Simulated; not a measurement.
# Travelling and decaying states in SnSeS

SnSeS in the trigonal space group P3m1, a = 3.760 Å and c = 6.364 Å. The states were computed for this cell by PBE. Shown are waves along the normal of the (100) plane, without any component across it: on the right those that travel, on the left how fast the others decay. Energies count from the highest filled level.

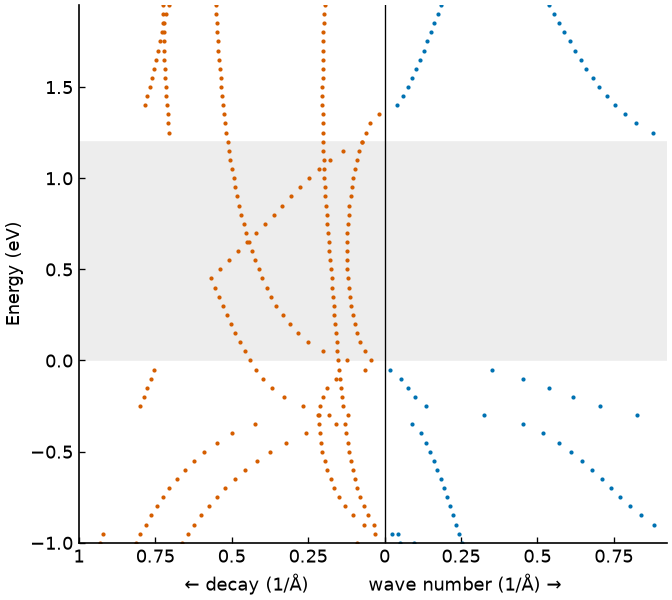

In the shaded range no wave travels along this direction; there every state dies off. The slowest one falls off by a factor e over 8.1 Å where it decays the fastest, 0.6 eV above the lower edge of that range. The chance to tunnel goes with the square of the amplitude: a layer 1.0 nm thick passes of the order of exp(−2 × 0.12 × 10) = 0.09 of the waves at that energy. PBE makes the gap too small as a rule, and with it the decay. The run says nothing on whether this crystal structure is the stable one.

The run (SCF and transmission, PBE, SnSeS, 3 atoms, k-mesh 7×4×7, cutoff 420 eV) took 50 s on 2 threads of Intel Xeon 6975P-C (Granite Rapids), shared host.
